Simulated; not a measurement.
# AsH₅OSi: a spread of methods and bases

Aim: run AsH₅OSi under a spread of inputs, and see what each costs and gives.

Program: an electronic-structure code, Gaussian basis. Level of theory: the settings change from run to run. These are calculated values, not measurements.

**1. The molecule**

An earlier PBE0-D4 in a triple-zeta def2 set relaxation fixed the geometry.

SMILES `O[AsH][SiH3]`, 8 atoms, charge 0, spin multiplicity 1.

Atoms are counted from 1 here; the program's logs count them from 0.

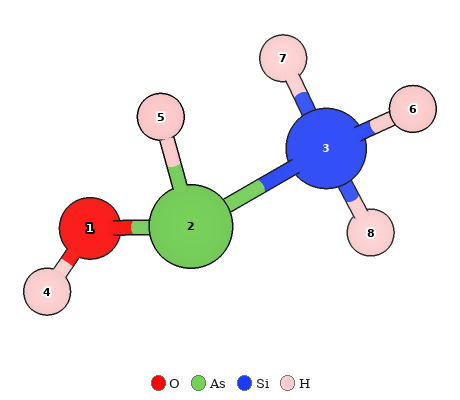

The structure; oxygen red, arsenic green, silicon blue, hydrogen pink; atoms are numbered from 1 in the order of the file.

**2. HSE06/def2-TZVP**

Options: D3(BJ) dispersion, relativity set to none.

Input file in.yaml:

```yaml
crystal:
  periodic: [false, false, false]
  atoms:
    - {symbol: O, position_ang: [-1.227589, 0.304535, -1.467876]}
    - {symbol: As, position_ang: [-0.527932, 1.192980, -0.050090]}
    - {symbol: Si, position_ang: [0.626489, -0.692149, 0.813345]}
    - {symbol: H, position_ang: [-2.101280, 0.666429, -1.636278]}
    - {symbol: H, position_ang: [0.733874, 1.694304, -0.757776]}
    - {symbol: H, position_ang: [1.616715, -0.198949, 1.809097]}
    - {symbol: H, position_ang: [1.321170, -1.444253, -0.261749]}
    - {symbol: H, position_ang: [-0.349448, -1.579999, 1.495529]}
basis:
  gaussian: {orbitals: def2-TZVP}
hamiltonian: {xc: {name: HSE06}, dispersion: d3bj, pseudopotentials: {relativity: none}}
```

Command:

```console
$ dft run in.yaml --threads 2 --pin off --events-out ev --progress --plain --max-ram 4352MiB
```

The program printed:

```text
Functional definition: HSE06
  name "HSE06"
  cite "Heyd, Scuseria & Ernzerhof, J. Chem. Phys. 118, 8207 (2003) doi:10.1063/1.1564060"
  cite "Krukau, Vydrov, Izmaylov & Scuseria, J. Chem. Phys. 125, 224106 (2006) doi:10.1063/1.2404663"
  cite "Heyd & Scuseria, J. Chem. Phys. 120, 7274 (2004) doi:10.1063/1.1668634"
  cite "Ernzerhof & Perdew, J. Chem. Phys. 109, 3313 (1998) doi:10.1063/1.476928"
  cite "Perdew, Burke & Ernzerhof, Phys. Rev. Lett. 77, 3865 (1996) doi:10.1103/PhysRevLett.77.3865"
  parent pbe
  parameter a = 0.25
  parameter omega = 0.11/bohr
  # The whole range is PBE's own exchange, as in plane waves. The composition of these papers is wPBEh.
  exchange = pbe_x - a*pbe_x_sr(omega) + a*exact_x_sr(omega)
  correlation = pbe_c
1062 factors; their error is unknown
76 factors; integrals over basis functions are off by at most 7.0e-7 eV
mean field evaluation 1: about -70830.4518 eV, gradient 5.3e1 eV
mean field evaluation 2: about -70810.4804 eV, gradient 1.1e2 eV
mean field evaluation 4: about -70835.0375 eV, gradient 4.7e0 eV
mean field evaluation 8: about -70835.3824 eV, gradient 4.2e-1 eV
mean field evaluation 16: about -70835.3826 eV, gradient 4.3e-5 eV
mean field -70835.38255887 eV, -2603.1522950915 hartree, gradient 4.3e-5 eV, S^2 0.000000; 0 other end points of the search recorded, 0 dependent functions left out
reference -70835.38259948 eV, -2603.1522965842 hartree; 30, 30 occupied and 116, 116 virtual orbitals, 1062 factors
Total energy: -70835.49963243 eV, -2603.1565974656 hartree
```

Run time: 2.5 s. Hardware: 2 threads of Arm Neoverse V1, shared host; peak memory 0.35 GiB.

**3. LC-wPBE/x2c-TZVPPall**

Set apart from the defaults: multiplicity 3, a grid of angular degree 47.

in.yaml: that of step 2 with these lines changed.

```diff
@@ -12,3 +12,5 @@
 basis:
-  gaussian: {orbitals: def2-TZVP}
-hamiltonian: {xc: {name: HSE06}, dispersion: d3bj, pseudopotentials: {relativity: none}}
+  gaussian: {orbitals: x2c-TZVPPall, final_grid: {core_spheres: 20, valence_spheres: 16, degree: 47}}
+magnetization: {spin_polarized: true, initial_magnetization: 2}
+hamiltonian: {xc: {name: LC-wPBE}}
+output: {forces: true}
```

The command is unchanged.

The program printed:

```text
Functional definition: LC-wPBE
  name "LC-wPBE"
  cite "Vydrov & Scuseria, J. Chem. Phys. 125, 234109 (2006) doi:10.1063/1.2409292"
  cite "Heyd & Scuseria, J. Chem. Phys. 120, 7274 (2004) doi:10.1063/1.1668634"
  cite "Ernzerhof & Perdew, J. Chem. Phys. 109, 3313 (1998) doi:10.1063/1.476928"
  cite "Perdew, Burke & Ernzerhof, Phys. Rev. Lett. 77, 3865 (1996) doi:10.1103/PhysRevLett.77.3865"
  parent pbe
  parameter omega = 0.4/bohr
  exchange = pbe_x_sr(omega) + exact_x_lr(omega)
  correlation = pbe_c
1135 factors; their error is unknown
343 factors; integrals over basis functions are off by at most 2.7e-5 eV
mean field evaluation 1: about -71523.8801 eV, gradient 3.9e1 eV
mean field evaluation 2: about -71518.0561 eV, gradient 5.8e1 eV
mean field evaluation 4: about -71529.1925 eV, gradient 1.6e0 eV
mean field evaluation 8: about -71529.2218 eV, gradient 1.5e-1 eV
mean field evaluation 16: about -71529.1882 eV, gradient 6.0e-3 eV
mean field evaluation 32: about -71528.9906 eV, gradient 1.8e0 eV
mean field -71529.18822332 eV, -2628.6491829817 hartree, gradient 1.6e-5 eV, S^2 2.010016; 4 other end points of the search recorded, 0 dependent functions left out
the calculation of the forces begins
reference -71529.18822332 eV, -2628.6491829820 hartree; 31, 29 occupied and 160, 162 virtual orbitals, 1135 factors
Total energy: -71529.18822332 eV, -2628.6491829820 hartree
Relativity: scalar
Atom 0 at    -1.227589     0.304535    -1.467876 Å, force    -0.636503    -0.749576    -1.325326 eV/Å
Atom 1 at    -0.527932     1.192980    -0.050090 Å, force     2.338007     0.325918     1.304612 eV/Å
Atom 2 at     0.626489    -0.692149     0.813345 Å, force    -0.546330    -0.247116     0.644380 eV/Å
Atom 3 at    -2.101280     0.666429    -1.636278 Å, force    -0.429762    -0.095668    -0.331732 eV/Å
Atom 4 at     0.733874     1.694304    -0.757776 Å, force    -0.702268     0.543373     0.021536 eV/Å
Atom 5 at     1.616715    -0.198949     1.809097 Å, force    -0.093525     0.013732    -0.227245 eV/Å
Atom 6 at     1.321170    -1.444253    -0.261749 Å, force    -0.044100     0.153547    -0.057311 eV/Å
Atom 7 at    -0.349448    -1.579999     1.495529 Å, force     0.114481     0.055791    -0.028915 eV/Å
Dipole moment:    -0.032334     0.099010     0.176936 e Å
```

Wall time 20 s (2 threads of Arm Neoverse V1, shared host); peak memory 0.58 GiB.

Largest force 2.697 eV/Å, dipole 0.99 D, ⟨S²⟩ 2.010.

**4. PBEsol/def2-TZVPD**

Set apart from the defaults: charge -1, multiplicity 2, atoms shaken by 0.03 Å, D4 dispersion, high accuracy.

Input file in.yaml:

```yaml
crystal:
  periodic: [false, false, false]
  atoms:
    - {symbol: O, position_ang: [-1.167338, 0.323311, -1.432073]}
    - {symbol: As, position_ang: [-0.534562, 1.111749, -0.054228]}
    - {symbol: Si, position_ang: [0.644065, -0.694129, 0.818361]}
    - {symbol: H, position_ang: [-2.156836, 0.679626, -1.668446]}
    - {symbol: H, position_ang: [0.735393, 1.653167, -0.776388]}
    - {symbol: H, position_ang: [1.658549, -0.142531, 1.834295]}
    - {symbol: H, position_ang: [1.301806, -1.481792, -0.296351]}
    - {symbol: H, position_ang: [-0.401092, -1.603053, 1.554969]}
basis:
  gaussian: {orbitals: def2-TZVPD}
total_charge: -1
magnetization: {spin_polarized: true, initial_magnetization: 1}
hamiltonian: {xc: {name: PBEsol}, dispersion: d4}
accuracy: high
output: {forces: true}
```

Launched as before.

The program printed:

```text
Functional definition: PBEsol
  name "PBEsol"
  cite "Perdew et al., Phys. Rev. Lett. 100, 136406 (2008) doi:10.1103/PhysRevLett.100.136406"
  cite "Perdew, Burke & Ernzerhof, Phys. Rev. Lett. 77, 3865 (1996) doi:10.1103/PhysRevLett.77.3865"
  parent pbesol
  exchange = pbesol_x
  correlation = pbesol_c
3036 factors; integrals over basis functions are off by at most 4.8e-9 eV
mean field evaluation 1: about -70766.4216 eV, gradient 2.2e1 eV
mean field evaluation 2: about -70764.8676 eV, gradient 3.2e1 eV
mean field evaluation 4: about -70768.0629 eV, gradient 3.5e0 eV
mean field evaluation 8: about -70768.1100 eV, gradient 6.3e-2 eV
mean field evaluation 16: about -70768.1100 eV, gradient 1.3e-4 eV
mean field evaluation 32: about -70768.0352 eV, gradient 8.8e-1 eV
mean field -70768.10999219 eV, -2600.6800738652 hartree, gradient 8.8e-8 eV, S^2 0.750939; 6 other end points of the search recorded, 0 dependent functions left out
the calculation of the forces begins
reference -70768.10999654 eV, -2600.6800740252 hartree; 31, 30 occupied and 151, 152 virtual orbitals, 3036 factors
Total energy: -70768.17451072 eV, -2600.6824448774 hartree
Atom 0 at    -1.167338     0.323311    -1.432073 Å, force    -3.096006    -1.245818    -3.379306 eV/Å
Atom 1 at    -0.534562     1.111749    -0.054228 Å, force     0.830338     2.169398     2.745016 eV/Å
Atom 2 at     0.644065    -0.694129     0.818361 Å, force    -0.678706    -0.134615     0.102476 eV/Å
Atom 3 at    -2.156836     0.679626    -1.668446 Å, force     1.810229    -0.550608     0.514841 eV/Å
Atom 4 at     0.735393     1.653167    -0.776388 Å, force     0.157429     0.024072     0.080308 eV/Å
Atom 5 at     1.658549    -0.142531     1.834295 Å, force    -0.010924    -0.423157    -0.164781 eV/Å
Atom 6 at     1.301806    -1.481792    -0.296351 Å, force     0.202059    -0.188077     0.384251 eV/Å
Atom 7 at    -0.401092    -1.603053     1.554969 Å, force     0.785582     0.348804    -0.282804 eV/Å
Dipole moment:     0.702549     0.047453     0.731784 e Å
```

Wall time 25 s (2 threads of Arm Neoverse V1, shared host); peak memory 0.92 GiB.

Largest force 4.749 eV/Å, ⟨S²⟩ 0.751.

**5. B97/aug-pcseg-2**

This run has density fitting with cc-pVTZ-jkfit.

Input file in.yaml:

```yaml
crystal:
  periodic: [false, false, false]
  atoms:
    - {symbol: O, position_ang: [-1.227589, 0.304535, -1.467876]}
    - {symbol: As, position_ang: [-0.527932, 1.192980, -0.050090]}
    - {symbol: Si, position_ang: [0.626489, -0.692149, 0.813345]}
    - {symbol: H, position_ang: [-2.101280, 0.666429, -1.636278]}
    - {symbol: H, position_ang: [0.733874, 1.694304, -0.757776]}
    - {symbol: H, position_ang: [1.616715, -0.198949, 1.809097]}
    - {symbol: H, position_ang: [1.321170, -1.444253, -0.261749]}
    - {symbol: H, position_ang: [-0.349448, -1.579999, 1.495529]}
basis:
  gaussian: {orbitals: aug-pcseg-2, fitting: {mean_field: cc-pVTZ-jkfit}}
hamiltonian: {xc: {name: B97}}
```

Launched as before.

The program printed:

```text
Functional definition: B97
  name "B97"
  cite "Becke, J. Chem. Phys. 107, 8554 (1997) doi:10.1063/1.475007"
  parameter cx = 0.1943
  parameter cx0 = 0.8094
  parameter cx1 = 0.5073
  parameter cx2 = 0.7481
  parameter css0 = 0.1737
  parameter css1 = 2.3487
  parameter css2 = -2.4868
  parameter cos0 = 0.9454
  parameter cos1 = 0.7471
  parameter cos2 = -4.5961
  exchange = spin_sum(e_x_unif_s*poly(b97_u_x, cx0, cx1, cx2)) + cx*exact_x
  correlation = spin_sum(e_c_pw_same_spin*poly(b97_u_same, css0, css1, css2))
      + integral(e_c_pw_opposite_spin*poly(b97_u_opposite, cos0, cos1, cos2))
557 factors; integrals over basis functions are off by at most 8.2e-1 eV
mean field evaluation 1: about -70840.1551 eV, gradient 5.5e1 eV
mean field evaluation 2: about -70815.5679 eV, gradient 1.2e2 eV
mean field evaluation 4: about -70845.3635 eV, gradient 4.8e0 eV
mean field evaluation 8: about -70845.4338 eV, gradient 7.0e-2 eV
mean field -70845.43384499 eV, -2603.5216730436 hartree, gradient 6.3e-5 eV, S^2 0.000000; 0 other end points of the search recorded, 0 dependent functions left out
reference -70845.43388501 eV, -2603.5216745143 hartree; 30, 30 occupied and 240, 240 virtual orbitals, 557 factors
Total energy: -70845.43388501 eV, -2603.5216745143 hartree
```

Wall time 11 s (2 threads of Arm Neoverse V1, shared host); peak memory 0.47 GiB.

**6. LC-wPBE/def2-TZVPD**

This run has multiplicity 3, atoms shaken by 0.08 Å.

Input file in.yaml:

```yaml
crystal:
  periodic: [false, false, false]
  atoms:
    - {symbol: O, position_ang: [-1.190195, 0.293687, -1.574794]}
    - {symbol: As, position_ang: [-0.598112, 1.292553, -0.054672]}
    - {symbol: Si, position_ang: [0.765697, -0.655166, 0.904219]}
    - {symbol: H, position_ang: [-2.176521, 0.751519, -1.563032]}
    - {symbol: H, position_ang: [0.625069, 1.763300, -0.709064]}
    - {symbol: H, position_ang: [1.533353, -0.256047, 1.820028]}
    - {symbol: H, position_ang: [1.245775, -1.404312, -0.283255]}
    - {symbol: H, position_ang: [-0.430978, -1.510988, 1.650077]}
basis:
  gaussian: {orbitals: def2-TZVPD}
magnetization: {spin_polarized: true, initial_magnetization: 2}
hamiltonian: {xc: {name: LC-wPBE}}
```

The command is unchanged.

The program printed:

```text
Functional definition: LC-wPBE
  name "LC-wPBE"
  cite "Vydrov & Scuseria, J. Chem. Phys. 125, 234109 (2006) doi:10.1063/1.2409292"
  cite "Heyd & Scuseria, J. Chem. Phys. 120, 7274 (2004) doi:10.1063/1.1668634"
  cite "Ernzerhof & Perdew, J. Chem. Phys. 109, 3313 (1998) doi:10.1063/1.476928"
  cite "Perdew, Burke & Ernzerhof, Phys. Rev. Lett. 77, 3865 (1996) doi:10.1103/PhysRevLett.77.3865"
  parent pbe
  parameter omega = 0.4/bohr
  exchange = pbe_x_sr(omega) + exact_x_lr(omega)
  correlation = pbe_c
1121 factors; their error is unknown
478 factors; integrals over basis functions are off by at most 2.0e-5 eV
mean field evaluation 1: about -70825.2861 eV, gradient 4.0e1 eV
mean field evaluation 2: about -70811.3655 eV, gradient 7.2e1 eV
mean field evaluation 4: about -70831.1704 eV, gradient 2.1e0 eV
mean field evaluation 8: about -70831.2204 eV, gradient 2.7e-1 eV
mean field evaluation 16: about -70831.2170 eV, gradient 1.0e-2 eV
mean field evaluation 32: about -70831.2170 eV, gradient 6.8e-5 eV
mean field -70831.21696394 eV, -2602.9992123016 hartree, gradient 2.1e-5 eV, S^2 2.017725; 4 other end points of the search recorded, 0 dependent functions left out
reference -70831.21696395 eV, -2602.9992123020 hartree; 31, 29 occupied and 151, 153 virtual orbitals, 1121 factors
Total energy: -70831.21696395 eV, -2602.9992123020 hartree
```

It took 21 s on 2 threads of Arm Neoverse V1, shared host; peak memory 0.69 GiB.

⟨S²⟩ 2.018.

**7. B97/def2-mTZVPP**

This run has charge -1, multiplicity 2.

Input file in.yaml:

```yaml
crystal:
  periodic: [false, false, false]
  atoms:
    - {symbol: O, position_ang: [-1.227589, 0.304535, -1.467876]}
    - {symbol: As, position_ang: [-0.527932, 1.192980, -0.050090]}
    - {symbol: Si, position_ang: [0.626489, -0.692149, 0.813345]}
    - {symbol: H, position_ang: [-2.101280, 0.666429, -1.636278]}
    - {symbol: H, position_ang: [0.733874, 1.694304, -0.757776]}
    - {symbol: H, position_ang: [1.616715, -0.198949, 1.809097]}
    - {symbol: H, position_ang: [1.321170, -1.444253, -0.261749]}
    - {symbol: H, position_ang: [-0.349448, -1.579999, 1.495529]}
basis:
  gaussian: {orbitals: def2-mTZVPP}
total_charge: -1
magnetization: {spin_polarized: true, initial_magnetization: 1}
hamiltonian: {xc: {name: B97}}
output: {forces: true}
```

Same command.

The program printed:

```text
Functional definition: B97
  name "B97"
  cite "Becke, J. Chem. Phys. 107, 8554 (1997) doi:10.1063/1.475007"
  parameter cx = 0.1943
  parameter cx0 = 0.8094
  parameter cx1 = 0.5073
  parameter cx2 = 0.7481
  parameter css0 = 0.1737
  parameter css1 = 2.3487
  parameter css2 = -2.4868
  parameter cos0 = 0.9454
  parameter cos1 = 0.7471
  parameter cos2 = -4.5961
  exchange = spin_sum(e_x_unif_s*poly(b97_u_x, cx0, cx1, cx2)) + cx*exact_x
  correlation = spin_sum(e_c_pw_same_spin*poly(b97_u_same, css0, css1, css2))
      + integral(e_c_pw_opposite_spin*poly(b97_u_opposite, cos0, cos1, cos2))
1089 factors; integrals over basis functions are off by at most 8.0e-4 eV
mean field evaluation 1: about -70841.5919 eV, gradient 1.7e1 eV
mean field evaluation 2: about -70840.7693 eV, gradient 2.4e1 eV
mean field evaluation 4: about -70842.4570 eV, gradient 1.2e0 eV
mean field evaluation 8: about -70842.4631 eV, gradient 2.4e-2 eV
mean field evaluation 16: about -70842.4631 eV, gradient 5.8e-4 eV
mean field -70842.46312296 eV, -2603.4125010226 hartree, gradient 3.3e-5 eV, S^2 0.752107; 3 other end points of the search recorded, 0 dependent functions left out
the calculation of the forces begins
reference -70842.46315268 eV, -2603.4125021148 hartree; 31, 30 occupied and 81, 82 virtual orbitals, 1089 factors
Total energy: -70842.46315268 eV, -2603.4125021148 hartree
Atom 0 at    -1.227589     0.304535    -1.467876 Å, force    -0.333277    -2.135618    -2.498449 eV/Å
Atom 1 at    -0.527932     1.192980    -0.050090 Å, force     0.617411     2.212343     2.810755 eV/Å
Atom 2 at     0.626489    -0.692149     0.813345 Å, force    -0.811292     0.653814    -0.760048 eV/Å
Atom 3 at    -2.101280     0.666429    -1.636278 Å, force    -0.495048     0.364198     0.052393 eV/Å
Atom 4 at     0.733874     1.694304    -0.757776 Å, force     0.093163     0.055166    -0.214373 eV/Å
Atom 5 at     1.616715    -0.198949     1.809097 Å, force     0.322695    -0.295489     0.140632 eV/Å
Atom 6 at     1.321170    -1.444253    -0.261749 Å, force     0.464339    -0.535146     0.185227 eV/Å
Atom 7 at    -0.349448    -1.579999     1.495529 Å, force     0.142010    -0.319267     0.283864 eV/Å
Dipole moment:    -0.020483     0.126756     0.096581 e Å
```

Run time: 13 s. Hardware: 2 threads of Arm Neoverse V1, shared host; peak memory 0.42 GiB.

Largest force 3.630 eV/Å, ⟨S²⟩ 0.752.

**8. revPBE/ANO-RCC-VTZP**

Set apart from the defaults: multiplicity 3, D4 dispersion.

in.yaml: that of step 7 with these lines changed.

```diff
@@ -12,6 +12,5 @@
 basis:
-  gaussian: {orbitals: def2-mTZVPP}
-total_charge: -1
-magnetization: {spin_polarized: true, initial_magnetization: 1}
-hamiltonian: {xc: {name: B97}}
+  gaussian: {orbitals: ANO-RCC-VTZP}
+magnetization: {spin_polarized: true, initial_magnetization: 2}
+hamiltonian: {xc: {name: revPBE}, dispersion: d4}
 output: {forces: true}
```

Launched as before.

The program printed:

```text
Functional definition: revPBE
  name "revPBE"
  cite "Zhang & Yang, Phys. Rev. Lett. 80, 890 (1998) doi:10.1103/PhysRevLett.80.890"
  cite "Perdew, Burke & Ernzerhof, Phys. Rev. Lett. 77, 3865 (1996) doi:10.1103/PhysRevLett.77.3865"
  parameter kappa = 1.245
  parameter beta = 0.06672455060314922
  exchange = pbe_x(kappa = kappa, mu = beta*pi^2/3)
  correlation = pbe_c(beta = beta)
1296 factors; their error is unknown
mean field evaluation 1: about -71526.5559 eV, gradient 4.8e1 eV
mean field evaluation 2: about -71416.3437 eV, gradient 1.3e2 eV
mean field evaluation 4: about -71527.9450 eV, gradient 3.3e1 eV
mean field evaluation 8: about -71534.9998 eV, gradient 6.4e-1 eV
mean field evaluation 16: about -71534.9347 eV, gradient 2.1e-3 eV
mean field evaluation 32: about -71530.4185 eV, gradient 2.2e1 eV
mean field -71534.93469721 eV, -2628.8603620022 hartree, gradient 9.8e-6 eV, S^2 2.004393; 6 other end points of the search recorded, 0 dependent functions left out
the calculation of the forces begins
reference -71534.93479683 eV, -2628.8603656633 hartree; 31, 29 occupied and 146, 148 virtual orbitals, 1296 factors
Total energy: -71535.37697029 eV, -2628.8766152381 hartree
Relativity: scalar
Atom 0 at    -1.227589     0.304535    -1.467876 Å, force    -0.030377    -1.037060    -1.401638 eV/Å
Atom 1 at    -0.527932     1.192980    -0.050090 Å, force     1.568093     0.842901     1.489233 eV/Å
Atom 2 at     0.626489    -0.692149     0.813345 Å, force    -0.361855    -0.442881     0.689660 eV/Å
Atom 3 at    -2.101280     0.666429    -1.636278 Å, force    -1.191140     0.088052    -0.456065 eV/Å
Atom 4 at     0.733874     1.694304    -0.757776 Å, force    -0.161605     0.561273    -0.120391 eV/Å
Atom 5 at     1.616715    -0.198949     1.809097 Å, force     0.125935     0.119875    -0.006712 eV/Å
Atom 6 at     1.321170    -1.444253    -0.261749 Å, force     0.149698    -0.034981    -0.304817 eV/Å
Atom 7 at    -0.349448    -1.579999     1.495529 Å, force    -0.098748    -0.097179     0.110730 eV/Å
Dipole moment:     0.044087     0.048798     0.210040 e Å
```

Run time: 19 s. Hardware: 2 threads of Arm Neoverse V1, shared host; peak memory 0.47 GiB.

Largest force 2.321 eV/Å, dipole 1.06 D, ⟨S²⟩ 2.004.

[end of part 1 of 2]
